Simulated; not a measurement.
**Single-point calculation, with input and output: YN**

System: YN (Fm-3m, 2 atoms in the cell).
Method: DFT PBE, scalar-relativistic, plane waves, PAW, no spin polarisation.

The structure derives from a Materials Project entry. Figures and captions count atoms from 1; the log counts them from 0 in places.

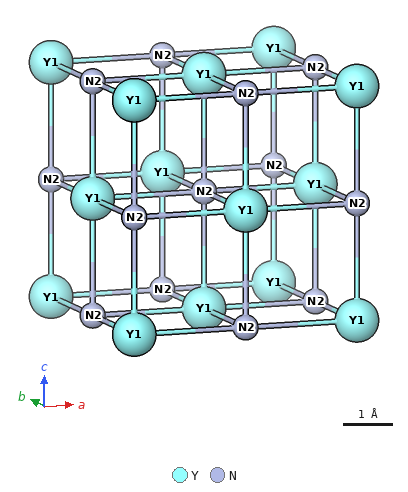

*The input geometry (ball-and-stick view of the cell 4 times as large as that of the calculation, set on its symmetry axes, seen slightly off an axis; atoms are numbered from 1 in the order of the input). An atom can appear more than once, as a periodic image.*

Near neighbours in the periodic cell (some may lie outside the picture): Y has 6 N at 2.45 Å; N has 6 Y at 2.45 Å.

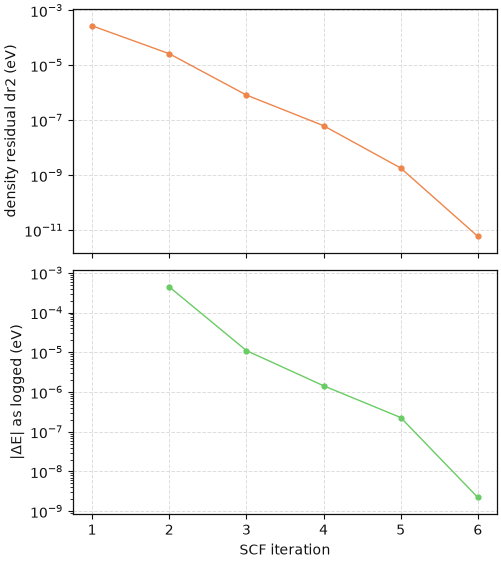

*Convergence of the self-consistent field: density residual dr2 and size of the energy change against the SCF iteration.*

The residual falls at every step.

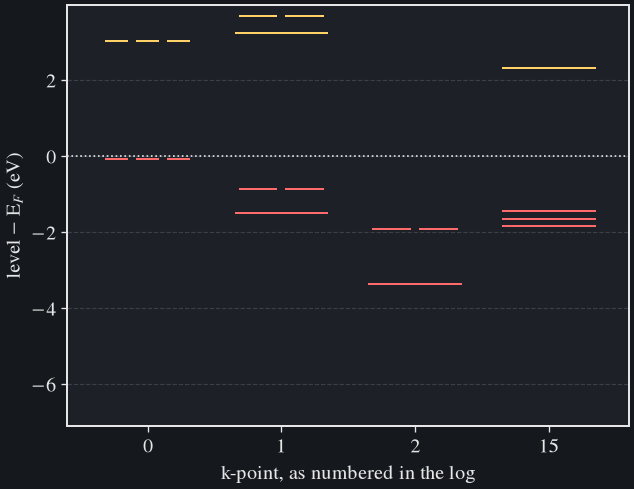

*Kohn–Sham levels near the Fermi level (dotted) at the few k-points that the log prints; levels within 0.02 eV of each other stand side by side.*

Among these points the highest filled and lowest empty levels are 2.39 eV apart; the gap on the full mesh, 0.19 eV, has an edge at a point that isn't printed.

The input and output of the run follow.

**The input**
```yaml
crystal:
  lattice:
    - [0.0, 2.4483614544, 2.4483614544]
    - [2.4483614544, 0.0, 2.4483614544]
    - [2.4483614544, 2.4483614544, 0.0]
  atoms:
    - { symbol: "Y", position: [0.0, 0.0, 0.0] }
    - { symbol: "N", position: [0.5, 0.5, 0.5] }
basis:
  ecutwfc: 420
kpoints:
  mp_grid: { grid: [6, 6, 6] }
hamiltonian:
  xc: pbe
scf:
  occupations: { method: gaussian, width: 0.1 }
output:
  forces: true
  stress: true
  eigenvalues: true
```

Run as:
```bash
dft run input.yaml --threads 8 --pin off --max-ram 16384MiB --backend cpu --events-out ev --progress --plain --runs-dir out
```

**The program's output**
```
Engine: dft, aarch64-unknown-linux-gnu
Pseudopotentials: kind: paw
Pseudopotential: Y, paw, valence charge 11, recommended cutoff 420 eV (normal), Y.paw
Pseudopotential: N, paw, valence charge 5, recommended cutoff 420 eV (normal), N.paw
Functional definition: PBE
  parameter kappa = 0.804
  parameter beta = 0.06672455060314922
  exchange = pbe_x(kappa = kappa, mu = beta*pi^2/3)
  correlation = pbe_c(beta = beta)
Crystal: 2 atoms, lattice volume = 29.353 Å³
Basis set: ecut = 420 eV, 537 PW (Γ), exchange–correlation on 48×48×48 points (8 copies of the dense FFT grid, shifted against one another)
Bands: 12, of which v1, the nominal top of the filled ones, is band 8 counted from 1 (7 counted from 0)
Symmetry: 48 space group operations
Space group: Fm-3m (ITA 225), of the structure as read, at distance tolerance 3.1e-5 Å
k-points: 16 of 216
Non-local potential: Y, projectors of the file, l = 0: 3, l = 1: 2, l = 2: 2, l = 3: 1
Non-local potential: N, projectors of the file, l = 0: 2, l = 1: 2, l = 2: 1
PAW form: soft (Blöchl's): semilocal exchange-correlation on the pseudo side does not see the compensation charge
PAW one-centre angular grid: Y, 590 points (default); XC on 64 Gauss nodes
PAW one-centre angular grid: N, 110 points (default); XC on 64 Gauss nodes
Initial density: superposition of atomic densities (neutral atoms: chi_scale 0, normalization atom), corrected by the library's trained network
Initial wavefunctions: pseudopotential atomic-orbital guess
Functional: x = pbe(κ = 0.804, μ = 0.2195149727645171), c = pbe(β = 0.06672455060314922)
SCF iter   1: F=—  HF=-4236.072110 eV  |F-HF|=—  |Δ(HF+E_count)|=         —  Δρ=8.31e-4  dr2=2.73e-4  ethr=1.77e-3  ⟨swp⟩=5.1  Hψ=988  notcnv=0
preconditioner: auto → none  [insulator: Δε(μ)=0.200 eV  Ē_g=16.979 eV  σ=0.100 eV  W_gap=0.84  n_scr=8 (ndim 8)  ℏωp=25.6 eV  f_vac=0.000  D(μ)=0.12/eV (n_scr^D=0)  ε∞_Penn≈3.3]
SCF iter   2: F=—  HF=-4236.071664 eV  |F-HF|=—  |Δ(HF+E_count)|=   4.46e-4  Δρ=3.02e-4  dr2=2.64e-5  ethr=1.71e-6  ⟨swp⟩=2.2  Hψ=451  notcnv=0
SCF iter   3: F=—  HF=-4236.071675 eV  |F-HF|=—  |Δ(HF+E_count)|=   1.11e-5  Δρ=7.98e-5  dr2=8.28e-7  ethr=1.65e-7  ⟨swp⟩=2.0  Hψ=239  notcnv=0
iter 4 did not close the SCF: its close was put off for the readings that it lacked (scf_convergence_deferred on its scf_iter line)
SCF iter   4: F=-4236.071677 eV  HF=-4236.071677 eV  |F-HF|=2.18e-7  |Δ(HF+E_count)|=   1.44e-6  Δρ=2.40e-5  dr2=6.35e-8  ethr=5.17e-9  ⟨swp⟩=2.4  Hψ=319  notcnv=0
iter 5 did not close the SCF: its close was put off for the readings that it lacked (scf_convergence_deferred on its scf_iter line)
SCF iter   5: F=-4236.071677 eV  HF=-4236.071677 eV  |F-HF|=1.66e-9  |Δ(HF+E_count)|=   2.28e-7  Δρ=3.64e-6  dr2=1.83e-9  ethr=3.97e-10  ⟨swp⟩=2.0  Hψ=257  notcnv=0
SCF iter   6: F=-4236.071677 eV  HF=-4236.071677 eV  |F-HF|=4.55e-12  |Δ(HF+E_count)|=   2.21e-9  Δρ=2.59e-7  dr2=5.96e-12  ethr=1.15e-11  ⟨swp⟩=1.0  Hψ=566  notcnv=0
SCF 1 converged in 6 iterations: F = -4236.071677 eV  dr2 = 5.96e-12
  greatest PAW one-centre occupation: 0.993 electrons in one spin orbital (limit 2), on the Y atom at site 0 (counted from 0), in its partial waves of l = 0
SCF converged after 6 iterations
Free energy (F): -4236.071677 eV
Harris-Foulkes:  -4236.071677 eV  (|F-HF|=4.55e-12)
Internal energy: -4236.071032 eV  (E = F + TS)
E sigma→0 (E₀):  -4236.071354 eV
Entropy (-TS):   -0.000645 eV (-0.323 meV/atom)
Fermi energy:    12.009773 eV
--- Per-component energies (eV) ---
  E_band       = -51.078600
  E_kinetic    = 437.205854
  E_local      = -606.646771  (includes V_loc(G=0)·N_el)
  E_nonlocal   = 94.720632
  E_hartree    = 186.893334
  E_xc         = -235.650113
  E_vxc        = -278.407462  (∫ρ·V_xc dr)
  E_paw        = -2952.116812  (= ΣΔE_a)
  E_vpaw       = -71.737575  (= ΣTr[D̂ρ^β])
  E_aug_tail   = 0.000097  (compensation charges beyond the density's cutoff)
  E_ewald      = -1160.477253
  E_smearing   = -0.000645  (= −TS)
  E_closure    = 0.000000  (closes the sum)
  Σ components = -4236.071677   (vs F -4236.071677, Δ=0.00e0)
--- Forces (eV/Å), atoms counted from 1 ---
  atom   1  Y     -0.00000000     0.00000000    -0.00000000
  atom   2  N      0.00000000    -0.00000000    -0.00000000
  max |Σ_I F_I| component: 8.22e-30 eV/Å
--- Stress (GPa, compression-positive) ---
        1.045650       0.000000      -0.000000
        0.000000       1.045650      -0.000000
       -0.000000       0.000000       1.045650
  P = ⅓ Tr σ = 1.0457 GPa (10.457 kbar)
--- Band table (eV; the first three rows and the last of 16) ---
  k-point 0: bands = ["-28.9163", "-8.5738", "-8.5738", "-8.5738", "-0.9631", "11.9156", "11.9156", "11.9156", "15.0407", "15.0407", "15.0407", "16.0355"]
  k-point 1: bands = ["-28.8873", "-8.8826", "-8.5947", "-8.5947", "-0.5244", "10.5058", "11.1284", "11.1284", "15.2366", "15.6791", "15.6791", "17.4017"]
  k-point 2: bands = ["-28.8286", "-9.4315", "-8.6358", "-8.6358", "0.3272", "8.6390", "10.0802", "10.0802", "16.1587", "17.1908", "17.1908", "19.0817"]
  k-point 15: bands = ["-28.7614", "-9.2839", "-9.0272", "-8.9570", "-0.1916", "10.1611", "10.3376", "10.5643", "14.3103", "17.5564", "19.1059", "19.7896"]
```

**Summary**

| quantity | value |
| --- | --- |
| outcome | converged |
| space group (tolerance 0.01 Å) | Fm-3m (225) |
| electrons treated | 16 |
| free energy | −4236.0717 eV |
| Fermi energy | 12.010 eV |
| gap on the k-point mesh | 0.19 eV |
| pressure | 1.05 GPa |
| largest force (length of the vector) | under 0.001 eV/Å |
| hardware | 8 threads of Arm Neoverse V2, 112 GiB of memory available, shared host |
| peak memory | 0.28 GiB |

Run time: the PBE single point behind this (2 atoms in its input) took 0.27 s of wall time on 8 threads of Arm Neoverse V2. The machine was shared with other jobs. The program was a development build.
